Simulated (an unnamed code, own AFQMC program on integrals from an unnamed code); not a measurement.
**SiC (singlet): AFQMC on the coupled-cluster ladder at distance Si1–C2 = 1.636 Å, 6-31G**

How near does AFQMC come to the top of the ladder for SiC (singlet)?

The runs use the unnamed code, Gaussian basis, and an in-house AFQMC program on its integrals; all values are calculated; 6-31G, frozen cores.

The runs, in order: Full CI; PBE (unrestricted); r2SCAN (unrestricted); PBE0 (unrestricted); B3LYP (unrestricted); wB97M-V (unrestricted); B2PLYP (unrestricted); CCSD(T) on RHF; Full CI; CCSDT(Q) on RHF; CCSDTQ on RHF; Phaseless AFQMC, CISD trial on RHF; Phaseless AFQMC, single-determinant trial on RHF; Phaseless AFQMC, single-determinant trial on RHF; UHF; Full CI; Full CI (triplet); CCSDT(Q) on UHF; Free-projection AFQMC, CISD trial on UHF.

20 further runs of the same task are left out: 2 for a known fault of the program, 18 that didn't finish.

### 1 The system

The geometry derives from a PBE0/def2-TZVP stationary point (not a proven minimum). One bond is set to the value named and the two fragments are kept rigid.

2 atoms, charge 0, spin multiplicity 1.

Atoms are counted from 1 here; the program's logs count them from 0.

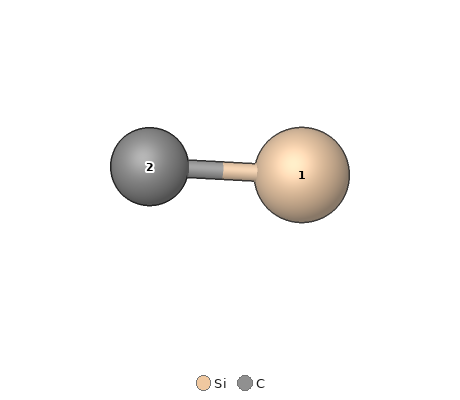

The structure; silicon light orange, carbon grey; atoms are numbered from 1 in the order of the file.

### 2 Full CI

Input file in.yaml:

```yaml
crystal:
  periodic: [false, false, false]
  atoms:
    - {symbol: Si, position_ang: [0.000000, 0.000000, 0.000000]}
    - {symbol: C, position_ang: [0.000000, 0.000000, 1.635786]}
basis:
  gaussian: {orbitals: 6-31G}
correlation: {method: fci, electrons: outside_noble_gas}
```

Run with:

```sh
dft run in.yaml --threads 1 --pin off --events-out ev --progress --plain --max-ram 1382MiB
```

The log of the run (excerpt; [...] marks lines left out):

```text
Functional definition: HF
  name "HF"
  cite "Fock, Z. Phys. 61, 126 (1930) doi:10.1007/BF01340294"
  parent pbe
[...]
454 factors; integrals over basis functions are off by at most 6.6e-8 eV
[...]
mean field -8883.51737139 eV, -326.4632419342 hartree, gradient 2.3e-6 eV, S^2 0.000000; 11 other end points of the search recorded, 0 dependent functions left out; unrestricted orbitals would lower it
determinant -8883.50456898 eV, -326.4627714544 hartree, with singles and doubles -8887.02116889 eV, -326.5920041176 hartree
determinant -8883.35917117 eV, -326.4574281835 hartree, with singles and doubles -8888.67553365 eV, -326.6528009008 hartree
unrestricted determinant -8885.20245343 eV, -326.5251675570 hartree, S^2 1.3927
6 core orbitals not correlated: weight in the atoms' cores, before any rotation towards them, 1.000 or more for the frozen orbitals, at most 0.000 for the correlated occupied ones
reference -8883.50456898 eV, -326.4627714544 hartree; 4, 4 occupied and 12, 12 virtual orbitals, 454 factors
state -8889.18709022 eV, -326.6716002583 hartree
6 core orbitals not correlated: weight in the atoms' cores, before any rotation towards them, 1.000 or more for the frozen orbitals, at most 0.000 for the correlated occupied ones
state -8889.19029472 eV, -326.6717180215 hartree
Total energy: -8889.19029472 eV, -326.6717180215 hartree
```

It took 42 s on 1 thread of Intel Xeon at 2.50GHz (Skylake/Cascade Lake), shared host.

From the report: 828,944 determinants, symmetry A1.

### 3 PBE (unrestricted)

Changes to in.yaml since step 2:

```diff
@@ -7,2 +7,4 @@
   gaussian: {orbitals: 6-31G}
-correlation: {method: fci, electrons: outside_noble_gas}
+magnetization: {spin_polarized: true, initial_magnetization: 0}
+hamiltonian: {xc: {name: PBE}}
+output: {orbitals: {seedname: orbitals}}
```

The command is unchanged.

The log of the run (excerpt; [...] marks lines left out):

```text
Functional definition: PBE
  name "PBE"
  cite "Perdew, Burke & Ernzerhof, Phys. Rev. Lett. 77, 3865 (1996) doi:10.1103/PhysRevLett.77.3865"
  parent pbe
[...]
267 factors; integrals over basis functions are off by at most 8.5e-5 eV
[...]
mean field -8901.24079788 eV, -327.1145658443 hartree, gradient 5.7e-6 eV, S^2 0.895047; 15 other end points of the search recorded, 0 dependent functions left out
reference -8901.24082137 eV, -327.1145667076 hartree; 10, 10 occupied and 12, 12 virtual orbitals, 267 factors
Total energy: -8901.24082137 eV, -327.1145667076 hartree
```

Run time: 21 s. Hardware: 1 thread of Intel Xeon at 2.50GHz (Skylake/Cascade Lake), shared host.

From the report: ⟨S²⟩ of the determinant 0.895 (pure singlet: 0.00). The determinant is far from a pure spin state, so its energy mixes those of several spin states (harmless only where they are near-degenerate, as at dissociation).

### 4 r2SCAN (unrestricted)

Changes to in.yaml since step 3:

```diff
@@ -8,3 +8,2 @@
 magnetization: {spin_polarized: true, initial_magnetization: 0}
-hamiltonian: {xc: {name: PBE}}
-output: {orbitals: {seedname: orbitals}}
+hamiltonian: {xc: {name: r2SCAN}}
```

Same command.

The log of the run (excerpt; [...] marks lines left out):

```text
Functional definition: r2SCAN
  name "r2SCAN"
  cite "Furness, Kaplan, Ning, Perdew & Sun, J. Phys. Chem. Lett. 11, 8208 (2020) doi:10.1021/acs.jpclett.0c02405"
  cite "Furness, Kaplan, Ning, Perdew & Sun, J. Phys. Chem. Lett. 11, 9248 (2020) doi:10.1021/acs.jpclett.0c03077"
  parent r2scan
[...]
267 factors; integrals over basis functions are off by at most 8.5e-5 eV
[...]
mean field -8905.13805981 eV, -327.2577875788 hartree, gradient 2.4e-6 eV, S^2 0.984695; 20 other end points of the search recorded, 0 dependent functions left out
reference -8905.13806804 eV, -327.2577878810 hartree; 10, 10 occupied and 12, 12 virtual orbitals, 267 factors
Total energy: -8905.13806804 eV, -327.2577878810 hartree
```

Wall time 32 s (1 thread of Intel Xeon at 2.50GHz (Skylake/Cascade Lake), shared host).

From the report: ⟨S²⟩ of the determinant 0.985 (pure singlet: 0.00). The determinant is far from a pure spin state, so its energy mixes those of several spin states (harmless only where they are near-degenerate, as at dissociation).

### 5 PBE0 (unrestricted)

Changes to in.yaml since step 4:

```diff
@@ -8,2 +8,3 @@
 magnetization: {spin_polarized: true, initial_magnetization: 0}
-hamiltonian: {xc: {name: r2SCAN}}
+hamiltonian: {xc: {name: PBE0}}
+output: {orbitals: {seedname: orbitals}}
```

Same command.

The log of the run (excerpt; [...] marks lines left out):

```text
Functional definition: PBE0
  name "PBE0"
  cite "Adamo & Barone, J. Chem. Phys. 110, 6158 (1999) doi:10.1063/1.478522"
  cite "Perdew, Burke & Ernzerhof, Phys. Rev. Lett. 77, 3865 (1996) doi:10.1103/PhysRevLett.77.3865"
  parent pbe
[...]
267 factors; integrals over basis functions are off by at most 8.5e-5 eV
[...]
mean field -8901.71643616 eV, -327.1320452288 hartree, gradient 5.5e-6 eV, S^2 1.001376; 13 other end points of the search recorded, 0 dependent functions left out
reference -8901.71645418 eV, -327.1320458910 hartree; 10, 10 occupied and 12, 12 virtual orbitals, 267 factors
Total energy: -8901.71645418 eV, -327.1320458910 hartree
```

Wall time 9.6 s (1 thread of Intel Xeon at 2.50GHz (Skylake/Cascade Lake), shared host).

From the report: ⟨S²⟩ of the determinant 1.001 (pure singlet: 0.00). The determinant is far from a pure spin state, so its energy mixes those of several spin states (harmless only where they are near-degenerate, as at dissociation).

### 6 B3LYP (unrestricted)

Changes to in.yaml since step 5:

```diff
@@ -8,3 +8,2 @@
 magnetization: {spin_polarized: true, initial_magnetization: 0}
-hamiltonian: {xc: {name: PBE0}}
-output: {orbitals: {seedname: orbitals}}
+hamiltonian: {xc: {name: B3LYP}}
```

Same command.

The log of the run (excerpt; [...] marks lines left out):

```text
Functional definition: B3LYP
  name "B3LYP"
  cite "Stephens, Devlin, Chabalowski & Frisch, J. Phys. Chem. 98, 11623 (1994) doi:10.1021/j100096a001"
  cite "Becke, Phys. Rev. A 38, 3098 (1988) doi:10.1103/PhysRevA.38.3098"
  cite "Lee, Yang & Parr, Phys. Rev. B 37, 785 (1988) doi:10.1103/PhysRevB.37.785"
  cite "Vosko, Wilk & Nusair, Can. J. Phys. 58, 1200 (1980) doi:10.1139/p80-159"
[...]
267 factors; integrals over basis functions are off by at most 8.5e-5 eV
[...]
mean field -8906.98928644 eV, -327.3258189025 hartree, gradient 4.6e-6 eV, S^2 0.980262; 12 other end points of the search recorded, 0 dependent functions left out
reference -8906.98944770 eV, -327.3258248287 hartree; 10, 10 occupied and 12, 12 virtual orbitals, 267 factors
Total energy: -8906.98944770 eV, -327.3258248287 hartree
```

Run time: 13 s. Hardware: 1 thread of Intel Xeon at 2.50GHz (Skylake/Cascade Lake), shared host.

From the report: ⟨S²⟩ of the determinant 0.980 (pure singlet: 0.00). The determinant is far from a pure spin state, so its energy mixes those of several spin states (harmless only where they are near-degenerate, as at dissociation).

### 7 wB97M-V (unrestricted)

Changes to in.yaml since step 6:

```diff
@@ -8,2 +8,3 @@
 magnetization: {spin_polarized: true, initial_magnetization: 0}
-hamiltonian: {xc: {name: B3LYP}}
+hamiltonian: {xc: {name: wB97M-V}}
+output: {orbitals: {seedname: orbitals}}
```

Same command.

The log of the run (excerpt; [...] marks lines left out):

```text
Functional definition: wB97M-V
  name "wB97M-V"
  cite "Mardirossian & Head-Gordon, J. Chem. Phys. 144, 214110 (2016) doi:10.1063/1.4952647"
  cite "Becke, J. Chem. Phys. 107, 8554 (1997) doi:10.1063/1.475007"
  cite "Vydrov & Van Voorhis, J. Chem. Phys. 133, 244103 (2010) doi:10.1063/1.3521275"
  # Of w^i u^j: cxij and so on, Table III.
[...]
  gx(w, u) = 1 - cx + cx01*u + cx10*w
  gss(w, u) = css00 + css04*u^4 + css10*w + css20*w^2 + css43*w^4*u^3
  gos(w, u) = cos00 + cos10*w + (cos20 + cos21*u)*w^2 + (cos60 + cos61*u)*w^6
[...]
      + integral(e_c_pw_mod_opposite_spin*gos(b97_w_opposite, b97_u_opposite)) + vv10(b, c)
267 factors; integrals over basis functions are off by at most 8.5e-5 eV
103 factors; integrals over basis functions are off by at most 4.2e-6 eV
[...]
mean field -8905.36334226 eV, -327.2660665560 hartree, gradient 6.6e-6 eV, S^2 0.992616; 9 other end points of the search recorded, 0 dependent functions left out
reference -8905.36336978 eV, -327.2660675673 hartree; 10, 10 occupied and 12, 12 virtual orbitals, 267 factors
Total energy: -8905.36336978 eV, -327.2660675673 hartree
```

Run time: 17 s. Hardware: 1 thread of Intel Xeon at 2.50GHz (Skylake/Cascade Lake), shared host.

From the report: ⟨S²⟩ of the determinant 0.993 (pure singlet: 0.00). The determinant is far from a pure spin state, so its energy mixes those of several spin states (harmless only where they are near-degenerate, as at dissociation).

### 8 B2PLYP (unrestricted)

Changes to in.yaml since step 7:

```diff
@@ -8,3 +8,3 @@
 magnetization: {spin_polarized: true, initial_magnetization: 0}
-hamiltonian: {xc: {name: wB97M-V}}
-output: {orbitals: {seedname: orbitals}}
+hamiltonian: {xc: {name: B2PLYP}}
+correlation: {electrons: outside_noble_gas}
```

The command is unchanged.

The log of the run (excerpt; [...] marks lines left out):

```text
Functional definition: B2PLYP
  name "B2PLYP"
  cite "Grimme, J. Chem. Phys. 124, 034108 (2006) doi:10.1063/1.2148954"
  cite "Becke, Phys. Rev. A 38, 3098 (1988) doi:10.1103/PhysRevA.38.3098"
  cite "Lee, Yang & Parr, Phys. Rev. B 37, 785 (1988) doi:10.1103/PhysRevB.37.785"
[...]
267 factors; integrals over basis functions are off by at most 8.5e-5 eV
[...]
mean field -8900.23483207 eV, -327.0775972829 hartree, gradient 2.1e-6 eV, S^2 1.071612; 12 other end points of the search recorded, 0 dependent functions left out
6 core orbitals not correlated: weight in the atoms' cores, before any rotation towards them, 1.000 or more for the frozen orbitals, at most 0.000 for the correlated occupied ones
reference -8900.23493491 eV, -327.0776010619 hartree; 4, 4 occupied and 12, 12 virtual orbitals, 267 factors
second order -4.18516154 eV of doubles, -0.00000000 eV of singles
Total energy: -8901.36492852 eV, -327.1191275614 hartree
```

Wall time 11 s (1 thread of Intel Xeon at 2.50GHz (Skylake/Cascade Lake), shared host).

From the report: ⟨S²⟩ of the determinant 1.072 (pure singlet: 0.00). The determinant is far from a pure spin state, so its energy mixes those of several spin states (harmless only where they are near-degenerate, as at dissociation).

### 9 CCSD(T) on RHF

Input file in.yaml:

```yaml
crystal:
  periodic: [false, false, false]
  atoms:
    - {symbol: Si, position_ang: [0.000000, 0.000000, 0.000000]}
    - {symbol: C, position_ang: [0.000000, 0.000000, 1.635786]}
basis:
  gaussian: {orbitals: 6-31G}
magnetization: {spin_polarized: false}
correlation: {method: ccsd_t, electrons: outside_noble_gas, hamiltonian_folder: ham}
```

Launched as before.

The log of the run (excerpt; [...] marks lines left out):

```text
Functional definition: HF
  name "HF"
  cite "Fock, Z. Phys. 61, 126 (1930) doi:10.1007/BF01340294"
  parent pbe
[...]
267 factors; integrals over basis functions are off by at most 8.5e-5 eV
[...]
mean field -8883.51728966 eV, -326.4632389309 hartree, gradient 2.3e-6 eV, S^2 0.000000; 11 other end points of the search recorded, 0 dependent functions left out; unrestricted orbitals would lower it
[...]
determinant -8883.51728966 eV, -326.4632389309 hartree, with singles and doubles -8887.13231547 eV, -326.5960886788 hartree
determinant -8883.50449108 eV, -326.4627685916 hartree, with singles and doubles -8887.02107878 eV, -326.5920008059 hartree
determinant -8883.35907572 eV, -326.4574246757 hartree, with singles and doubles -8888.67544667 eV, -326.6527977046 hartree
determinant -8883.50449108 eV, -326.4627685916 hartree, with no singles and doubles
determinant -8883.35907572 eV, -326.4574246757 hartree, with singles and doubles -8888.67941212 eV, -326.6529434322 hartree
determinant -8883.35907572 eV, -326.4574246757 hartree, with singles and doubles -8888.67544606 eV, -326.6527976822 hartree
determinant -8883.35907572 eV, -326.4574246757 hartree, with singles and doubles -8888.67941222 eV, -326.6529434356 hartree
unrestricted determinant -8885.45742982 eV, -326.5345377665 hartree, S^2 2.1140
6 core orbitals not correlated: weight in the atoms' cores, before any rotation towards them, 1.000 or more for the frozen orbitals, at most 0.000 for the correlated occupied ones
reference -8883.35907572 eV, -326.4574246757 hartree; 4, 4 occupied and 12, 12 virtual orbitals, 267 factors
second order -4.69021129 eV of doubles, -0.00000000 eV of singles
cycle   1  -5.32033452 eV  change    1.9e-6 eV  update   1.1e-6
perturbative correction -0.45689425 eV, -0.0167905540 hartree
Total energy: -8889.13630449 eV, -326.6697339170 hartree
```

It took 12 s on 1 thread of Intel Xeon at 2.50GHz (Skylake/Cascade Lake), shared host.

From the report: correlation -5.7772 eV; T1 0.091; largest double amplitude 0.21.

This run also writes the integrals to the folder ham.

### 10 Full CI

Input file in.yaml:

```yaml
hamiltonian:
  integrals:
    folder: ../ham
correlation: {method: fci}
```

Launched as before.

The log of the run:

```text
Functional definition: HF
  name "HF"
  cite "Fock, Z. Phys. 61, 126 (1930) doi:10.1007/BF01340294"
  parent pbe
  exchange = exact_x
  correlation = 0
reference -8883.35907572 eV, -326.4574246757 hartree; 4, 4 occupied and 12, 12 virtual orbitals, 267 factors
state -8889.19020876 eV, -326.6717148623 hartree
Total energy: -8889.19020876 eV, -326.6717148623 hartree
```

Run time: 17 s. Hardware: 1 thread of Intel Xeon at 2.50GHz (Skylake/Cascade Lake), shared host.

From the report: 828,944 determinants.

### 11 CCSDT(Q) on RHF

Input file in.yaml:

```yaml
crystal:
  periodic: [false, false, false]
  atoms:
    - {symbol: Si, position_ang: [0.000000, 0.000000, 0.000000]}
    - {symbol: C, position_ang: [0.000000, 0.000000, 1.635786]}
basis:
  gaussian: {orbitals: 6-31G}
magnetization: {spin_polarized: false}
correlation: {method: ccsdt_q, electrons: outside_noble_gas}
```

Launched as before.

The log of the run (excerpt; [...] marks lines left out):

```text
Functional definition: HF
  name "HF"
  cite "Fock, Z. Phys. 61, 126 (1930) doi:10.1007/BF01340294"
  parent pbe
[...]
454 factors; integrals over basis functions are off by at most 6.6e-8 eV
[...]
mean field -8883.51737139 eV, -326.4632419342 hartree, gradient 2.3e-6 eV, S^2 0.000000; 11 other end points of the search recorded, 0 dependent functions left out; unrestricted orbitals would lower it
determinant -8883.51737139 eV, -326.4632419342 hartree, with singles and doubles -8887.13240797 eV, -326.5960920780 hartree
determinant -8883.50456898 eV, -326.4627714544 hartree, with singles and doubles -8887.02116875 eV, -326.5920041122 hartree
determinant -8883.35917117 eV, -326.4574281835 hartree, with singles and doubles -8888.67553355 eV, -326.6528008973 hartree
[...]
unrestricted determinant -8885.45752445 eV, -326.5345412441 hartree, S^2 2.1140
6 core orbitals not correlated: weight in the atoms' cores, before any rotation towards them, 1.000 or more for the frozen orbitals, at most 0.000 for the correlated occupied ones
reference -8883.35917117 eV, -326.4574281835 hartree; 4, 4 occupied and 12, 12 virtual orbitals, 454 factors
second order -4.69022761 eV of doubles, -0.00000000 eV of singles
cycle   1  -4.32292982 eV  change    3.7e-1 eV  update   2.0e-1
[...]
cycle  20  -5.75511851 eV  change    6.4e-7 eV  update   1.9e-7
perturbative correction -0.10108380 eV, -0.0037147610 hartree
Total energy: -8889.21537349 eV, -326.6726396490 hartree
```

Run time: 11 s. Hardware: 1 thread of Intel Xeon at 2.50GHz (Skylake/Cascade Lake), shared host.

From the report: correlation -5.8562 eV; T1 0.094; largest double amplitude 0.28.

### 12 CCSDTQ on RHF

Changes to in.yaml since step 11:

```diff
@@ -8,2 +8,2 @@
 magnetization: {spin_polarized: false}
-correlation: {method: ccsdt_q, electrons: outside_noble_gas}
+correlation: {method: ccsdtq, electrons: outside_noble_gas}
```

Same command.

The log of the run (excerpt; [...] marks lines left out):

```text
Functional definition: HF
  name "HF"
  cite "Fock, Z. Phys. 61, 126 (1930) doi:10.1007/BF01340294"
  parent pbe
[...]
454 factors; integrals over basis functions are off by at most 6.6e-8 eV
[...]
mean field -8883.51737139 eV, -326.4632419342 hartree, gradient 2.3e-6 eV, S^2 0.000000; 11 other end points of the search recorded, 0 dependent functions left out; unrestricted orbitals would lower it
determinant -8883.51737139 eV, -326.4632419342 hartree, with singles and doubles -8887.13240797 eV, -326.5960920780 hartree
determinant -8883.50456898 eV, -326.4627714544 hartree, with singles and doubles -8887.02116875 eV, -326.5920041122 hartree
determinant -8883.35917117 eV, -326.4574281835 hartree, with singles and doubles -8888.67553355 eV, -326.6528008973 hartree
[...]
unrestricted determinant -8885.45752445 eV, -326.5345412441 hartree, S^2 2.1140
6 core orbitals not correlated: weight in the atoms' cores, before any rotation towards them, 1.000 or more for the frozen orbitals, at most 0.000 for the correlated occupied ones
reference -8883.35917117 eV, -326.4574281835 hartree; 4, 4 occupied and 12, 12 virtual orbitals, 454 factors
second order -4.69022761 eV of doubles, -0.00000000 eV of singles
cycle   1  -4.32292868 eV  change    3.7e-1 eV  update   2.0e-1
[...]
cycle  22  -5.81767312 eV  change   -1.2e-7 eV  update   3.0e-7
Total energy: -8889.17684429 eV, -326.6712237274 hartree
```

Wall time 18 s (1 thread of Intel Xeon at 2.50GHz (Skylake/Cascade Lake), shared host).

From the report: correlation -5.8177 eV; T1 0.094; largest double amplitude 0.29.

### 13 Phaseless AFQMC, CISD trial on RHF

It reads the integrals that the CCSD(T) run on this determinant wrote.

Run with:

```sh
afqmc ham --method phaseless --trial cisd --walkers 200 --populations 1 --least-time 40 --time-step 0.005 --steps-per-block 50 --equilibration-blocks 28 --max-blocks 300 --target-error 0.00034 --factor-cut 1e-05 --seed 1466 --release-times 0.24,0.51,0.99,1.62,2.4 --release-step 0.03 --release-every 4 --taylor-order 6
```

The log of the run:

```text
orbitals 16  electrons 4 4  factors 91 of 267
reference energy -326.45742468 Eh
CCSD correlation -0.19551891 Eh in 14 cycles, weight of the determinant in the CISD state 0.7124
energy of the start -326.652943 Eh
 block  time / (1/Eh)  mean weight  energy / Eh
     1     0.250  1.0001  -326.650081
     2     0.500  1.0004  -326.651786
     3     0.750  0.9999  -326.654004
     4     1.000  0.9994  -326.656555
     5     1.250  1.0004  -326.654461
     6     1.500  1.0007  -326.655276
     7     1.750  0.9997  -326.660148
     8     2.000  0.9998  -326.661306
     9     2.250  0.9997  -326.655432
    10     2.500  1.0003  -326.658807
    15     3.750  1.0010  -326.657875
    22     5.500  1.0009  -326.682589
    29     7.250  0.9999  -326.666520
    36     9.000  0.9999  -326.667811
    43    10.750  1.0001  -326.658013
    50    12.500  1.0010  -326.671081
    57    14.250  0.9998  -326.664456
    64    16.000  0.9995  -326.657122
    71    17.750  1.0004  -326.663489
    78    19.500  0.9999  -326.661945
    85    21.250  1.0013  -326.680276
    92    23.000  1.0008  -326.662687
    99    24.750  0.9987  -326.666481
   106    26.500  0.9994  -326.659478
   113    28.250  1.0007  -326.667533
   120    30.000  0.9999  -326.673176
   127    31.750  1.0003  -326.654836
   134    33.500  1.0001  -326.659939
   141    35.250  1.0010  -326.664048
   148    37.000  1.0013  -326.658450
   155    38.750  1.0001  -326.667262
   162    40.500  1.0001  -326.661798
   169    42.250  1.0008  -326.665776
   176    44.000  1.0001  -326.664169
   183    45.750  0.9998  -326.658808
   190    47.500  1.0006  -326.660931
   197    49.250  0.9999  -326.662375
   204    51.000  1.0008  -326.652365
   211    52.750  0.9998  -326.666424
   218    54.500  1.0010  -326.652134
   225    56.250  1.0002  -326.658912
   232    58.000  1.0002  -326.664305
   239    59.750  0.9997  -326.659385
   246    61.500  1.0005  -326.674900
   253    63.250  0.9999  -326.659160
   260    65.000  1.0003  -326.668175
   267    66.750  0.9990  -326.652637
   274    68.500  0.9994  -326.657968
   281    70.250  0.9999  -326.650416
blocks merged  error / Eh  count
     1  0.000450  259
     2  0.000568  129
     4  0.000653  64
     8  0.000703  32
    16  0.000785  16
    32  0.001076  8
released: time / (1/Eh)  energy / Eh  error  mean overlap
  0.24  -326.664276  0.001077  0.9982
  0.51  -326.665985  0.001075  0.9949
  0.99  -326.667281  0.000839  1.0012
  1.62  -326.667395  0.000737  1.0073
  2.40  -326.670101  0.001041  1.0052
energy -326.662924 +/- 0.000785 Eh
```

Energy -8888.9510 ± 0.0214 eV. Caveats: constraint bias not in the error; error above the target. The error still grows with block length (0.0191 to 0.0293 eV), so the bar may be too small.

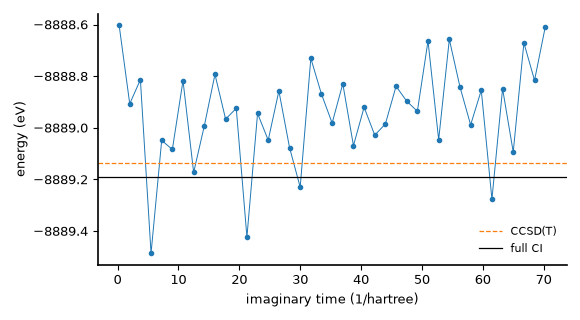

Block energies along the walk.

(Continued in part 2 of 2.)
